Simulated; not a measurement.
# A sum rule for RbBr

RbBr, cubic, space group Fm3̄m (No. 225), a = 6.854 Å. The program computed the response with PBE, from independent transitions between the bands, on a mesh of 8 × 8 × 8 k-points, with Gaussian lines of 0.25 eV full width.

All transitions between bands add to the electrons' share of the dielectric constant, ε∞, each weighted by the inverse of its energy.

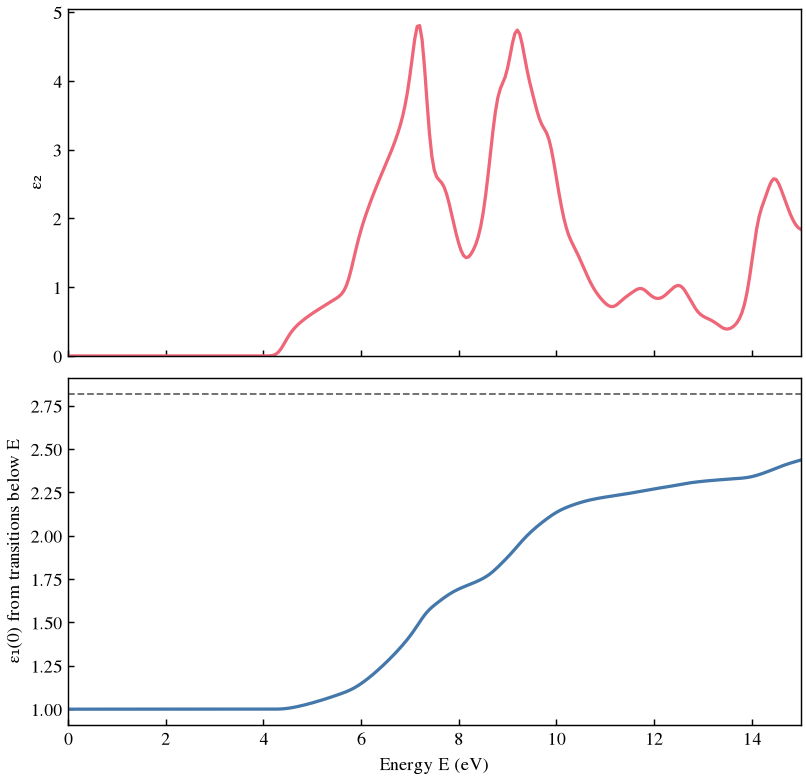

The lower curve adds up the transitions by ε₁(0) = 1 + (2/π) ∫ ε₂(E)/E dE, from zero to the energy on the axis. The dashed line marks where the run's own curve of ε₁ starts, 2.82. Half of what exceeds 1 is reached at 9.1 eV; transitions above 12 eV add 0.55. The integral ends at 2.44; the missing 0.38 belongs to transitions beyond the plot. Weighted with E instead of 1/E, the same integral counts electrons: up to 15 eV it comes to 6.7 electrons for each RbBr.

Local fields, left out here, as a rule lower ε∞. No excitons are included, and in a crystal with so wide a gap they dominate the measured onset. PBE as a rule gives too small a gap, and with it too large a dielectric constant.

The run (SCF and optical response, PBE, RbBr, 2 atoms, k-mesh 6×6×6, cutoff 420 eV, dense mesh 8×8×8) took 5.5 s on 4 threads of Arm Neoverse V1, shared host.
